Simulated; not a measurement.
# Relaxation around Se on the O site in LaOF

Se on the O site in LaOF, a crystal with space group R3̄m: neutral, in a supercell of 36 atoms. The atoms were relaxed with r²SCAN.

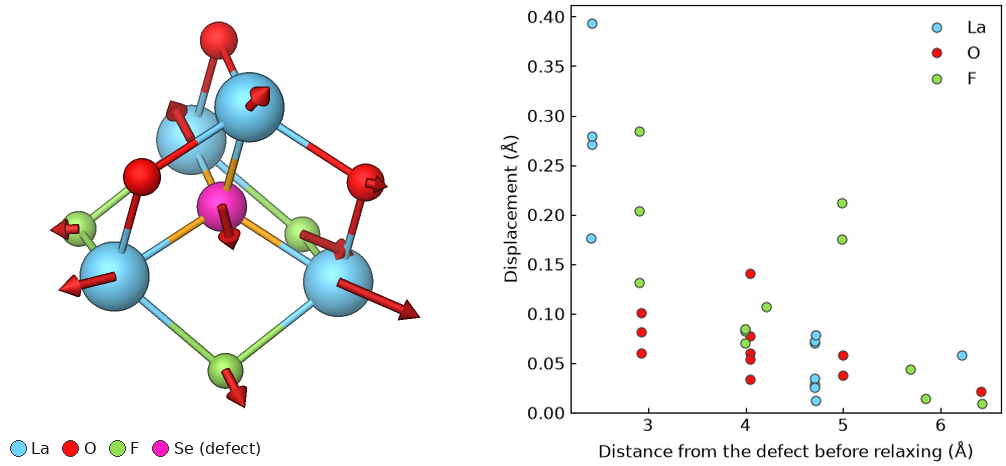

Left: the surroundings of the defect before relaxing, with arrows 4 times as long as the displacements. Right: how far each other atom moves.

The nearest neighbours of the Se atom are four La. Their distance from it grows from 2.42 to 2.71 Å on average. They don't all do so alike: afterwards they lie between 2.67 and 2.80 Å away. Se itself leaves the site's centre by 0.25 Å. The largest displacement of another atom is 0.39 Å; beyond 3.6 Å, half the shortest distance between a defect and its periodic image, no atom moves by more than 0.22 Å.

Cost of the run (relaxation of atoms, r2SCAN, La12SeO11F12, 36 atoms, k-mesh 1×1×1, cutoff 500 eV): 2 min of wall time on 2 threads of Arm Neoverse V1, shared host.
